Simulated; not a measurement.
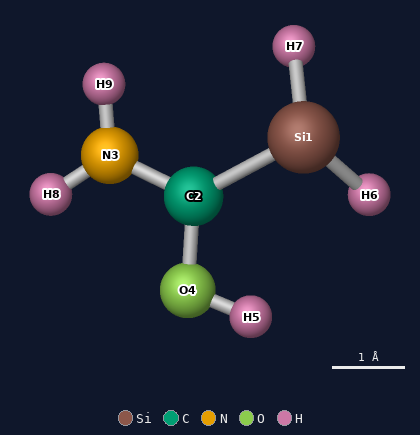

**Figure 1.** The input geometry (ball-and-stick view, seen on its broad side; atoms are numbered from 1 in the order of the input).

CH$_{5}$NOSi: single-point calculation

CH$_{5}$NOSi, computed with RKS PBE-QIDH (frozen core)/def2-TZVPP.

The geometry comes from this level: PBE0-D4/def2-TZVP.

Input file:
```yaml
crystal:
  periodic: [false, false, false]
  atoms:
    - {symbol: Si, position_ang: [0.684034, -1.282100, 0.424771]}
    - {symbol: C, position_ang: [-0.800769, -0.213190, -0.033968]}
    - {symbol: N, position_ang: [-2.038071, -0.637631, -0.238838]}
    - {symbol: O, position_ang: [-0.664392, 1.057562, -0.403824]}
    - {symbol: H, position_ang: [0.238648, 1.331938, -0.202814]}
    - {symbol: H, position_ang: [1.271630, -0.201376, 1.311031]}
    - {symbol: H, position_ang: [-0.046261, -2.124784, 1.443802]}
    - {symbol: H, position_ang: [-2.725925, -0.047151, -0.679489]}
    - {symbol: H, position_ang: [-2.285467, -1.578415, 0.007576]}
basis:
  gaussian: {orbitals: def2-TZVPP}
hamiltonian: {xc: {name: PBE-QIDH}}
```

Hardware: 8 threads of Arm Neoverse V1, 23 GiB of memory available, shared host.

Launch command:
```bash
dft run in.yaml --threads 8 --pin off --events-out ev --progress --plain --max-ram 19148MiB
```

Output:
```
Functional definition: PBE-QIDH
  name "PBE-QIDH"
  cite "Brémond, Sancho-García, Pérez-Jiménez & Adamo, J. Chem. Phys. 141, 031101 (2014) doi:10.1063/1.4890314"
  cite "Perdew, Burke & Ernzerhof, Phys. Rev. Lett. 77, 3865 (1996) doi:10.1103/PhysRevLett.77.3865"
  parameter a = 3^(-1/3)
  parameter c = 1/3
  exchange = (1 - a)*pbe_x + a*exact_x
  correlation = (1 - c)*pbe_c + c*(mp2_os + mp2_ss)
1225 factors; integrals over basis functions are off by at most 1.1e-3 eV
mean field evaluation 1: about -12511.4576 eV, gradient 4.0e1 eV
mean field evaluation 2: about -12511.6617 eV, gradient 4.0e1 eV
mean field evaluation 4: about -12514.7305 eV, gradient 3.2e0 eV
mean field evaluation 8: about -12514.7695 eV, gradient 4.0e-1 eV
mean field evaluation 16: about -12514.7702 eV, gradient 3.5e-4 eV
mean field -12514.77019413 eV, -459.9093218182 hartree, gradient 5.4e-6 eV, S^2 0.000000; 0 other end points of the search recorded, 0 dependent functions left out
8 core orbitals not correlated: weight in the atoms' cores, before any rotation towards them, 1.000 or more for the frozen orbitals, at most 0.000 for the correlated occupied ones
reference -12514.77020531 eV, -459.9093222294 hartree; 12, 12 occupied and 185, 185 virtual orbitals, 1225 factors
second order -22.39582038 eV of doubles, -0.00000000 eV of singles
Total energy: -12522.23547877 eV, -460.1836659689 hartree
```

Key numbers:

```tsv
quantity	value
outcome	converged
total energy	−12522.2355 eV
mean-field energy	−12514.7702 eV
SCF solution under orbital rotations	stable
wall time	2.2 s (CPU time 14 s)
peak memory	0.53 GiB
```
